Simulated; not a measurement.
Geometry relaxation of BNH$_{4}$

BNH$_{4}$, computed with RKS PBE0-D4/def2-TZVP.

Figures and captions count atoms from 1; the log counts them from 0 in places.

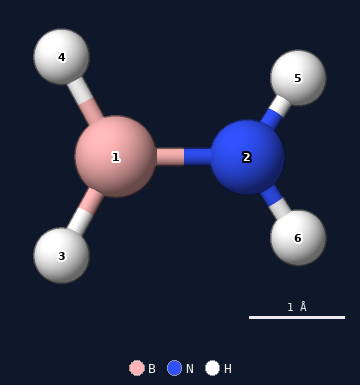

The starting structure (ball-and-stick view, seen on its broad side; atoms are numbered from 1 in the order of the input). Bond lengths as drawn: B–H 1.19 Å, B–N 1.39 Å and H–N 1.01 Å.

Summary

```tsv
quantity	value
outcome	converged
total energy	−2230.3652 eV
mean-field energy	−2230.3277 eV
dispersion energy	−0.0375 eV
SCF solution under orbital rotations	stable
largest force (length of the vector) at the end	under 0.001 eV/Å
dipole moment	1.98 D
hardware	4 threads of Intel Xeon, 31 GiB of memory available, shared host
wall time	1.8 s (CPU time 5.4 s)
peak memory	0.39 GiB
```

Input file
```yaml
crystal:
  periodic: [false, false, false]
  atoms:
    - {symbol: B, position_ang: [-1.014159, -0.583847, 0.286155]}
    - {symbol: N, position_ang: [-0.466215, 0.650598, -0.055443]}
    - {symbol: H, position_ang: [-1.396765, -1.304185, -0.587053]}
    - {symbol: H, position_ang: [-1.062351, -0.891740, 1.439693]}
    - {symbol: H, position_ang: [-0.189651, 1.335566, 0.629530]}
    - {symbol: H, position_ang: [-0.458302, 1.004236, -0.998701]}
basis:
  gaussian: {orbitals: def2-TZVP}
hamiltonian: {xc: pbe0, dispersion: d4}
relax: {f_tol: 0.005, max_steps: 200}
```

Command:
```bash
dft run in.yaml --threads 4 --pin off --events-out ev --progress --plain --max-ram 9574MiB
```

What the program printed
```
Functional definition: PBE0
  name "PBE0"
  cite "Adamo & Barone, J. Chem. Phys. 110, 6158 (1999) doi:10.1063/1.478522"
  cite "Perdew, Burke & Ernzerhof, Phys. Rev. Lett. 77, 3865 (1996) doi:10.1103/PhysRevLett.77.3865"
  parent pbe
  parameter a = 0.25
  parameter kappa = 0.804
  parameter beta = 0.06672455060314922
  exchange = (1 - a)*pbe_x(kappa = kappa, mu = beta*pi^2/3) + a*exact_x
  correlation = pbe_c(beta = beta)
500 factors; their error is unknown
mean field evaluation 1: about -2224.9373 eV, gradient 5.3e1 eV
mean field evaluation 2: about -2219.4481 eV, gradient 7.0e1 eV
mean field evaluation 4: about -2230.3033 eV, gradient 2.4e0 eV
mean field evaluation 8: about -2230.3193 eV, gradient 1.4e-2 eV
mean field evaluation 16: about -2230.3188 eV, gradient 1.0e-5 eV
mean field -2230.31883255 eV, -81.9627053319 hartree, gradient 1.0e-5 eV, S^2 0.000000; 0 other end points of the search recorded, 0 dependent functions left out
the calculation of the forces begins
reference -2230.31885906 eV, -81.9627063059 hartree; 8, 8 occupied and 78, 78 virtual orbitals, 500 factors
relax step   1: F+E_penalty+E_count = -2230.35627687 eV  Δ(F+E_penalty+E_count) = +0.000e0 eV  max|allowed force component| = 3.334e-1 eV/Å  Δτ_max = 0.0000 Å  (24 SCF iters, accepted)
these checks for a lower state are left out or cut short: starts, cluster_reference, orbital_swaps, neighbouring_geometries, increment
500 factors; their error is unknown
mean field -2230.32442141 eV, -81.9629107185 hartree, gradient 1.3e-5 eV, S^2 0.000000; 0 other end points of the search recorded, 0 dependent functions left out
the calculation of the forces begins
reference -2230.32444794 eV, -81.9629116938 hartree; 8, 8 occupied and 78, 78 virtual orbitals, 500 factors
relax step   2: F+E_penalty+E_count = -2230.36186967 eV  Δ(F+E_penalty+E_count) = -5.593e-3 eV  max|allowed force component| = 2.805e-1 eV/Å  Δτ_max = 0.0616 Å  (25 SCF iters, accepted)
these checks for a lower state are left out or cut short: starts, cluster_reference, orbital_swaps, neighbouring_geometries, increment
500 factors; their error is unknown
mean field -2230.32394820 eV, -81.9628933286 hartree, gradient 1.2e-5 eV, S^2 0.000000; 0 other end points of the search recorded, 0 dependent functions left out
the calculation of the forces begins
reference -2230.32397464 eV, -81.9628943003 hartree; 8, 8 occupied and 78, 78 virtual orbitals, 500 factors
relax step   3: F+E_penalty+E_count = -2230.36141178 eV  Δ(F+E_penalty+E_count) = +4.579e-4 eV  max|allowed force component| = 2.436e-1 eV/Å  Δτ_max = 0.0169 Å  (27 SCF iters, rejected (line search))
these checks for a lower state are left out or cut short: starts, cluster_reference, orbital_swaps, neighbouring_geometries, increment
500 factors; their error is unknown
mean field evaluation 32: about -2230.3268 eV, gradient 1.6e-3 eV
mean field -2230.32725763 eV, -81.9630149479 hartree, gradient 1.2e-5 eV, S^2 0.000000; 0 other end points of the search recorded, 0 dependent functions left out
the calculation of the forces begins
reference -2230.32728415 eV, -81.9630159222 hartree; 8, 8 occupied and 78, 78 virtual orbitals, 500 factors
relax step   4: F+E_penalty+E_count = -2230.36470865 eV  Δ(F+E_penalty+E_count) = -2.839e-3 eV  max|allowed force component| = 8.377e-2 eV/Å  Δτ_max = 0.0082 Å  (27 SCF iters, accepted)
these checks for a lower state are left out or cut short: starts, cluster_reference, orbital_swaps, neighbouring_geometries, increment
500 factors; their error is unknown
mean field -2230.32766363 eV, -81.9630298679 hartree, gradient 1.2e-5 eV, S^2 0.000000; 0 other end points of the search recorded, 0 dependent functions left out
the calculation of the forces begins
reference -2230.32769014 eV, -81.9630308421 hartree; 8, 8 occupied and 78, 78 virtual orbitals, 500 factors
relax step   5: F+E_penalty+E_count = -2230.36511519 eV  Δ(F+E_penalty+E_count) = -4.065e-4 eV  max|allowed force component| = 3.459e-2 eV/Å  Δτ_max = 0.0089 Å  (27 SCF iters, accepted)
these checks for a lower state are left out or cut short: starts, cluster_reference, orbital_swaps, neighbouring_geometries, increment
500 factors; their error is unknown
mean field -2230.32769198 eV, -81.9630309100 hartree, gradient 1.0e-5 eV, S^2 0.000000; 0 other end points of the search recorded, 0 dependent functions left out
the calculation of the forces begins
reference -2230.32771849 eV, -81.9630318841 hartree; 8, 8 occupied and 78, 78 virtual orbitals, 500 factors
relax step   6: F+E_penalty+E_count = -2230.36514386 eV  Δ(F+E_penalty+E_count) = -2.866e-5 eV  max|allowed force component| = 2.314e-2 eV/Å  Δτ_max = 0.0016 Å  (19 SCF iters, accepted)
these checks for a lower state are left out or cut short: starts, cluster_reference, orbital_swaps, neighbouring_geometries, increment
500 factors; their error is unknown
mean field -2230.32769777 eV, -81.9630311227 hartree, gradient 7.5e-6 eV, S^2 0.000000; 0 other end points of the search recorded, 0 dependent functions left out
the calculation of the forces begins
reference -2230.32772428 eV, -81.9630320969 hartree; 8, 8 occupied and 78, 78 virtual orbitals, 500 factors
relax step   7: F+E_penalty+E_count = -2230.36514981 eV  Δ(F+E_penalty+E_count) = -5.958e-6 eV  max|allowed force component| = 2.105e-4 eV/Å  Δτ_max = 0.0003 Å  (18 SCF iters, accepted)
500 factors; their error is unknown
mean field evaluation 64: about -2230.3271 eV, gradient 1.7e-1 eV
```

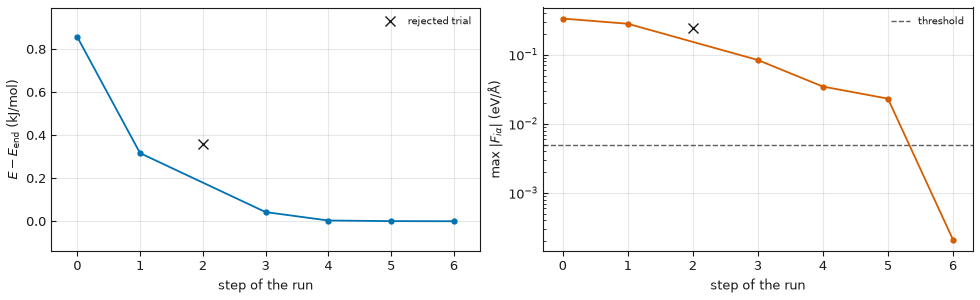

Progress of the relaxation, step by step (the first geometry is step 0 here and step 1 in the log).

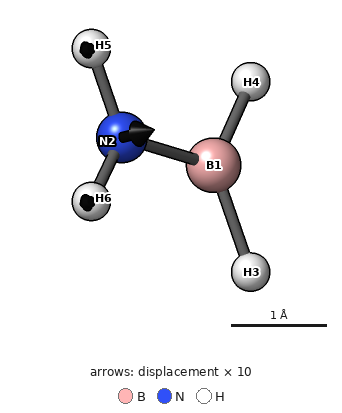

The starting structure with the displacements as black arrows, magnified 10 times (ball-and-stick view, seen at an oblique angle). The two geometries are laid on each other by the best rigid fit. The largest move after the best rigid fit is that of N2, 0.046 Å. Largest moves by element: N 0.046 Å, H 0.018 Å, B 0.005 Å. Distances before and after: B1–N2 1.393 → 1.385 Å. After 6 geometry steps the energy has fallen by 0.86 kJ/mol. Largest force component: 0.33 eV/Å at the start, 0.00021 eV/Å at the end. The line search rejected the trial step at point 2 (counted from 0) and went back. (Atoms are counted from 1 in the order of the input.)

```
mean field -2230.32769777 eV, -81.9630311227 hartree, gradient 7.7e-6 eV, S^2 0.000000; 1 other end points of the search recorded, 0 dependent functions left out
the calculation of the forces begins
reference -2230.32772428 eV, -81.9630320969 hartree; 8, 8 occupied and 78, 78 virtual orbitals, 500 factors
Total energy: -2230.36517632 eV, -81.9644084340 hartree
Atom 0 at    -1.013310    -0.578684     0.284972 Å, force    -0.000089    -0.000211     0.000051 eV/Å
Atom 1 at    -0.508757     0.666370    -0.051636 Å, force     0.000079     0.000176    -0.000045 eV/Å
Atom 2 at    -1.391857    -1.306550    -0.586716 Å, force     0.000015     0.000047     0.000016 eV/Å
Atom 3 at    -1.057661    -0.894374     1.438792 Å, force     0.000020     0.000035    -0.000037 eV/Å
Atom 4 at    -0.173635     1.327556     0.628290 Å, force    -0.000040    -0.000044    -0.000115 eV/Å
Atom 5 at    -0.442224     0.996311    -0.999521 Å, force     0.000015    -0.000003     0.000130 eV/Å
Dipole moment:     0.150526     0.371439    -0.100421 e Å
```

Trajectory as extended XYZ (Å, eV, eV/Å), 7 frames, from step=1 to step=7
```
6
Properties=species:S:1:pos:R:3:forces:R:3 step=1 energy=-2230.35628
B    -1.0142   -0.5838    0.2862    0.2460   0.2967  -0.1008
N    -0.4662    0.6506   -0.0554   -0.3334  -0.0996   0.0751
H    -1.3968   -1.3042   -0.5871   -0.0308  -0.0337  -0.0189
H    -1.0624   -0.8917    1.4397   -0.0213  -0.0220   0.0388
H    -0.1897    1.3356    0.6295    0.0624  -0.0798  -0.0418
H    -0.4583    1.0042   -0.9987    0.0771  -0.0616   0.0476
6
Properties=species:S:1:pos:R:3:forces:R:3 step=2 energy=-2230.36187
B    -1.0067   -0.5859    0.2853   -0.0670   0.2805  -0.0459
N    -0.5233    0.6732   -0.0506    0.1224  -0.0579  -0.0085
H    -1.3938   -1.3070   -0.5871    0.0383  -0.0355  -0.0084
H    -1.0594   -0.8945    1.4399    0.0412  -0.0319   0.0090
H    -0.1673    1.3286    0.6302   -0.0918  -0.1077  -0.1209
H    -0.4369    0.9961   -1.0036   -0.0430  -0.0475   0.1748
6
Properties=species:S:1:pos:R:3:forces:R:3 step=3 energy=-2230.36141 accepted=F
B    -1.0119   -0.5751    0.2840   -0.0800  -0.1961   0.0530
N    -0.5108    0.6619   -0.0504    0.1001   0.2436  -0.0661
H    -1.3874   -1.2967   -0.5838   -0.0643  -0.1284  -0.1234
H    -1.0550   -0.8866    1.4311   -0.0149  -0.0674   0.1764
H    -0.1768    1.3193    0.6312    0.0366   0.0828   0.0224
H    -0.4456    0.9878   -0.9979    0.0226   0.0655  -0.0623
6
Properties=species:S:1:pos:R:3:forces:R:3 step=4 energy=-2230.36471
B    -1.0126   -0.5802    0.2852   -0.0113   0.0838  -0.0152
N    -0.5170    0.6702   -0.0511    0.0489  -0.0352  -0.0009
H    -1.3914   -1.3067   -0.5869    0.0050  -0.0123  -0.0050
H    -1.0571   -0.8945    1.4389    0.0070  -0.0098   0.0075
H    -0.1702    1.3268    0.6290   -0.0316  -0.0216  -0.0341
H    -0.4391    0.9951   -1.0009   -0.0181  -0.0049   0.0476
6
Properties=species:S:1:pos:R:3:forces:R:3 step=5 energy=-2230.36512
B    -1.0135   -0.5791    0.2851   -0.0026  -0.0061   0.0016
N    -0.5092    0.6658   -0.0514    0.0150   0.0346  -0.0095
H    -1.3919   -1.3068   -0.5866   -0.0007  -0.0013  -0.0010
H    -1.0578   -0.8947    1.4388   -0.0003  -0.0008   0.0016
H    -0.1734    1.3282    0.6271   -0.0044  -0.0116   0.0117
H    -0.4417    0.9973   -0.9988   -0.0070  -0.0149  -0.0044
6
Properties=species:S:1:pos:R:3:forces:R:3 step=6 energy=-2230.36514
B    -1.0133   -0.5786    0.2849    0.0009   0.0028  -0.0007
N    -0.5087    0.6667   -0.0517   -0.0090  -0.0231   0.0062
H    -1.3919   -1.3066   -0.5868    0.0012   0.0023   0.0023
H    -1.0576   -0.8943    1.4389    0.0003   0.0012  -0.0033
H    -0.1737    1.3273    0.6284    0.0044   0.0098   0.0045
H    -0.4423    0.9961   -0.9995    0.0022   0.0071  -0.0090
6
Properties=species:S:1:pos:R:3:forces:R:3 step=7 energy=-2230.36515
B    -1.0133   -0.5787    0.2850   -0.0001  -0.0002   0.0001
N    -0.5088    0.6664   -0.0516    0.0001   0.0002   0.0000
H    -1.3919   -1.3066   -0.5867    0.0000   0.0000   0.0000
H    -1.0577   -0.8944    1.4388    0.0000   0.0000   0.0000
H    -0.1736    1.3276    0.6283    0.0000   0.0000  -0.0001
H    -0.4422    0.9963   -0.9995    0.0000   0.0000   0.0001
```

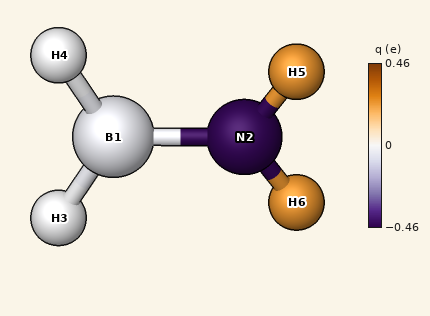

Mulliken charges, as the colour of each atom (ball-and-stick view, seen at a tilt; atoms are numbered from 1 in the order of the input; Mulliken charges depend strongly on the basis). By element: B −0.03, N −0.44 and H −0.01 to +0.24 e.
